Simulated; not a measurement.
Consider ZrSiS₂ (slab).

```
CELL_PARAMETERS angstrom
3.64884 0.00000 0.00000
-1.82442 3.15999 0.00000
0.00000 0.00000 19.91715
ATOMIC_POSITIONS crystal
S 0.66667 0.33333 0.20083
Zr 0.00000 0.00000 0.27406
S 0.33333 0.66667 0.34730
Si 0.33333 0.66667 0.54361
```

A point of a scan over the structure, not its minimum; PAW files of the earlier set (soft_1); spin-polarised.

All numbers below come from DFT PBE+D3(BJ), scalar-relativistic, plane waves, PAW.

### What can the converged valence pseudo-density and electron localisation function tell about the bonding?

Zr–S (2.56 Å): the density is about 0.44 e/Å³ at the midpoint; the ELF peaks at about 0.85 in the valence shell of S, 0.8 Å from its nucleus, and is about 0.40 at the midpoint.

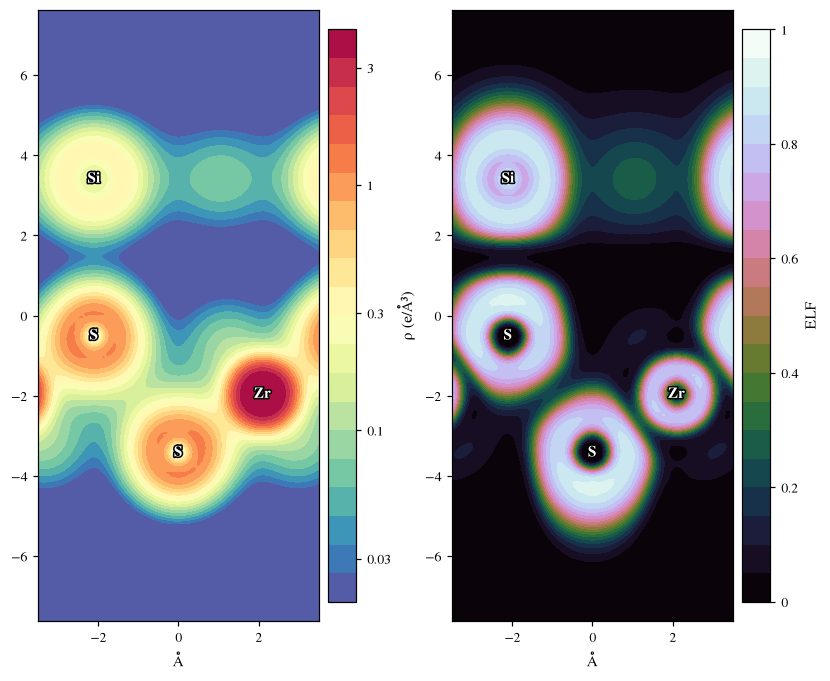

Computed valence pseudo-density and electron localisation function on the (110) plane of the calculation cell, a cut from vacuum to vacuum, in this order. 

Core electrons are frozen (PAW), and the valence fields are smoothed inside the atomic spheres.

The PBE+D3(BJ) single point behind this (4 atoms in its input) took 28 s on one thread of Arm Neoverse V2, with a peak memory of 0.43 GiB. The command was `dft run input.yaml --threads 1 --pin off --max-ram 3072MiB --backend cpu --events-out ev --progress --plain --runs-dir out`. The host was shared, and the program was a development build.
